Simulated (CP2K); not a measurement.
# CS (SMILES [C-]#[S+]): MNDO

Aim: the vertical singlet–triplet gap of CS at MNDO, from 2 runs. 

Program for the calculation: CP2K 2026.2.

3 further runs of the same task are left out: 2 that didn't finish, 1 set aside as unsound or not needed.

**The experiment to reproduce.**

NIST CCCBDB quotes, for the gas: dipole moment 1.98 D.

How close the calculation comes is told below.

### 1 Starting point

The species is CS (2 atoms), meant as a singlet with charge 0. SMILES: `[C-]#[S+]`. Geometry: the measured bond length.

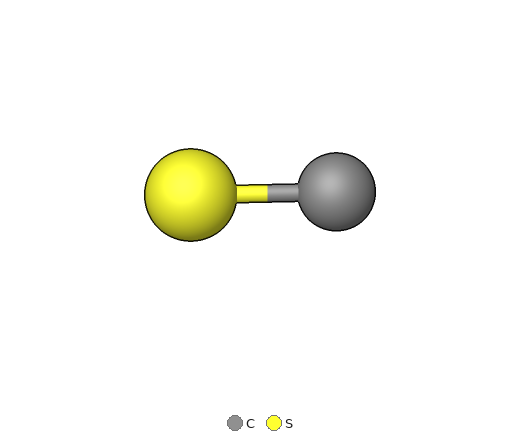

Viewed from a chosen angle; carbon grey, sulfur yellow.

### 2 Energy and gradient at MNDO

The input, run.inp:

```
&GLOBAL
  PROJECT run
  RUN_TYPE ENERGY_FORCE
  PRINT_LEVEL MEDIUM
&END GLOBAL

&FORCE_EVAL
  METHOD QUICKSTEP
  &DFT
    CHARGE 0
    MULTIPLICITY 1
    ! Quickstep
    &QS
      METHOD MNDO
      EPS_DEFAULT 1.0E-10
      &SE
        &COULOMB
          CUTOFF [angstrom] 50
          RC_RANGE [angstrom] 0
        &END COULOMB
        &EXCHANGE
          CUTOFF [angstrom] 50
          RC_RANGE [angstrom] 0
        &END EXCHANGE
      &END SE
    &END QS
    &POISSON
      PERIODIC NONE
      POISSON_SOLVER ANALYTIC
    &END POISSON
    &SCF
      SCF_GUESS ATOMIC
      EPS_SCF 1.0E-07
      MAX_SCF 50
      &OT ON
        MINIMIZER DIIS
        PRECONDITIONER FULL_ALL
      &END OT
      &OUTER_SCF
        EPS_SCF 1.0E-07
        MAX_SCF 8
      &END OUTER_SCF
    &END SCF
    &PRINT
      &MOMENTS
        PERIODIC F
        REFERENCE COM
        MAX_MOMENT 1
      &END MOMENTS
      &MO_CUBES
        NLUMO 5
        NHOMO -1
        WRITE_CUBE F
      &END MO_CUBES
      &HIRSHFELD OFF
      &END HIRSHFELD
    &END PRINT
  &END DFT
  &SUBSYS
    &CELL
      ABC [angstrom] 10 10 11.5
      PERIODIC NONE
    &END CELL
    &COORD
      C      5.000000     5.000000     4.982530
      S      5.000000     5.000000     6.517470
    &END COORD
  &END SUBSYS
  &PRINT
    &FORCES ON
    &END FORCES
  &END PRINT
&END FORCE_EVAL
```

Started as:

```
$ OMP_NUM_THREADS=1 cp2k.psmp -i run.inp > run.out 2>&1
```

Output:

```text
CP2K| version string:                                       CP2K version 2026.2
[...]
 GLOBAL| Method name                                                        CP2K
[...]
 GLOBAL| Run type                                                   ENERGY_FORCE
[...]
                             - Atoms:                                          2
[...]
                             - Spherical basis functions:                      8
[...]
 Number of electrons:                                                         10
[...]
     1 OT DIIS     0.15E+00    0.0     0.32699427       -12.0468597734 -1.20E+01
[...]
    24 OT DIIS     0.15E+00    0.0     0.00000010       -12.9430117402 -1.14E-13
  *** SCF run converged in    24 steps ***
  Core-core repulsion energy [eV]:                            187.95582918610501
  Core Hamiltonian energy [eV]:                              -570.18362085280728
  Two-electron integral energy [eV]:                           60.06106188779188
  Electronic energy [eV]:                                    -540.15308990891128
  Total energy [eV]:                                         -352.19726072280633
  Atomic reference energy [eV]:                               356.80286347970144
  Heat of formation [kcal/mol]:                               106.20773108492411
[...]
 SE_DIPOLE| Moment [Debye]         -0.00000030       0.00000020      -0.05760205
 SE_DIPOLE| Derivative [a.u.]       0.00000000       0.00000000       0.00000000
 *** WARNING in qs_scf_post_se.F:140 :: Printing of MO cube files not ***
 *** implemented for Semi-Empirical method.                           ***
 ENERGY| Total FORCE_EVAL ( QS ) energy [hartree]            -12.943011740211491
 FORCES| Atomic forces [hartree/bohr]
 FORCES|   Atom     x               y               z               |f|
 FORCES|      1  4.12687477E-10  8.68903673E-09  5.64377561E-02   5.64377561E-02
 FORCES|      2 -4.12687477E-10 -8.68903673E-09 -5.64377561E-02   5.64377561E-02
 FORCES| Sum     0.00000000E+00  0.00000000E+00  0.00000000E+00
 FORCES| Total atomic force                                       0.00000000E+00
[...]
```

It took 0.98 s on 1 thread of Intel Xeon 6975P-C (Granite Rapids), shared host; peak memory 0.18 GiB.

### 3 The triplet, same level

The input, run.inp:

```
&GLOBAL
    PROJECT_NAME run
    RUN_TYPE ENERGY_FORCE
    PRINT_LEVEL MEDIUM
&END GLOBAL
&FORCE_EVAL
    METHOD QUICKSTEP
    &DFT
        MULTIPLICITY 3
        UNRESTRICTED_KOHN_SHAM T
        &QS
            METHOD MNDO
            EPS_DEFAULT 1.0E-10
            &SE
                &COULOMB
                    CUTOFF [angstrom] 50
                    RC_RANGE [angstrom] 0
                &END COULOMB
                &EXCHANGE
                    CUTOFF [angstrom] 50
                    RC_RANGE [angstrom] 0
                &END EXCHANGE
            &END SE
        &END QS
        &POISSON
            PERIODIC NONE
            POISSON_SOLVER ANALYTIC
        &END POISSON
        &SCF
            SCF_GUESS ATOMIC
            EPS_SCF 1.0E-07
            MAX_SCF 50
            &OT
                MINIMIZER DIIS
                PRECONDITIONER FULL_ALL
            &END OT
            &OUTER_SCF
                EPS_SCF 1.0E-07
                MAX_SCF 5
            &END OUTER_SCF
        &END SCF
        &PRINT
            &MOMENTS
                PERIODIC F
                REFERENCE COM
                MAX_MOMENT 1
            &END MOMENTS
            &MO_CUBES
                NLUMO 1
                NHOMO -1
                WRITE_CUBE F
            &END MO_CUBES
            &HIRSHFELD OFF
            &END HIRSHFELD
        &END PRINT
    &END DFT
    &SUBSYS
        &CELL
            ABC 10 10 11.5
            PERIODIC NONE
        &END CELL
        &COORD
            C      5.000000     5.000000     4.982530
            S      5.000000     5.000000     6.517470
        &END COORD
    &END SUBSYS
    &PRINT
        &FORCES ON
        &END FORCES
    &END PRINT
&END FORCE_EVAL
```

Started as:

```
$ OMP_NUM_THREADS=1 cp2k.psmp run.inp > run.out
```

Output:

```text
CP2K| version string:                                       CP2K version 2026.2
[...]
 GLOBAL| Method name                                                        CP2K
[...]
 GLOBAL| Run type                                                   ENERGY_FORCE
[...]
                             - Atoms:                                          2
[...]
                             - Spherical basis functions:                      8
[...]
 Number of electrons:                                                          6
[...]
     1 OT DIIS     0.15E+00    0.0     0.17611011       -12.0121149347 -1.20E+01
[...]
    22 OT DIIS     0.15E+00    0.0     0.00000009       -12.8853476170 -4.06E-12
  *** SCF run converged in    22 steps ***
  Core-core repulsion energy [eV]:                            187.95582918610501
  Core Hamiltonian energy [eV]:                              -562.07836009401603
  Two-electron integral energy [eV]:                           46.98878155356639
  Electronic energy [eV]:                                    -538.58396931723280
  Total energy [eV]:                                         -350.62814013112779
  Atomic reference energy [eV]:                               356.80286347970144
  Heat of formation [kcal/mol]:                               142.39251441025806
[...]
 SE_DIPOLE| Moment [Debye]          0.00000060      -0.00000023       0.41991650
 SE_DIPOLE| Derivative [a.u.]       0.00000000       0.00000000       0.00000000
 *** WARNING in qs_scf_post_se.F:140 :: Printing of MO cube files not ***
 *** implemented for Semi-Empirical method.                           ***
 ENERGY| Total FORCE_EVAL ( QS ) energy [hartree]            -12.885347617026898
 FORCES| Atomic forces [hartree/bohr]
 FORCES|   Atom     x               y               z               |f|
 FORCES|      1  1.75923136E-08 -2.04231755E-08  4.45306029E-02   4.45306029E-02
 FORCES|      2 -1.75923136E-08  2.04231755E-08 -4.45306029E-02   4.45306029E-02
 FORCES| Sum     0.00000000E+00  0.00000000E+00  0.00000000E+00
 FORCES| Total atomic force                                       0.00000000E+00
[...]
```

It took 1.5 s on 1 thread of Intel Xeon 6975P-C (Granite Rapids), shared host; peak memory 0.18 GiB.

### 4 Outcome

Level: MNDO.

| quantity | value |
| --- | --- |
| singlet: total energy | -12.94301 Eh |
| singlet: dipole moment | 0.06 D |
| singlet: heat of formation at this unrelaxed shape | 106.2 kcal/mol |
| singlet: largest force on an atom | 2.902 eV/Å |
| triplet: total energy | -12.88535 Eh |
| triplet: dipole moment | 0.42 D |
| triplet: heat of formation at this unrelaxed shape | 142.4 kcal/mol |
| triplet: largest force on an atom | 2.290 eV/Å |
| vertical energy of the triplet above the singlet | 1.569 eV |

What this shows: At this shape the triplet lies 1.57 eV (36 kcal/mol) above the singlet. The largest force (singlet) is 2.90 eV/Å: the shape isn't a stationary point for this species at this level. Experiment gives 1.98 D for the dipole moment (NIST CCCBDB), so the computed value is 1.92 D (97 %) too low.
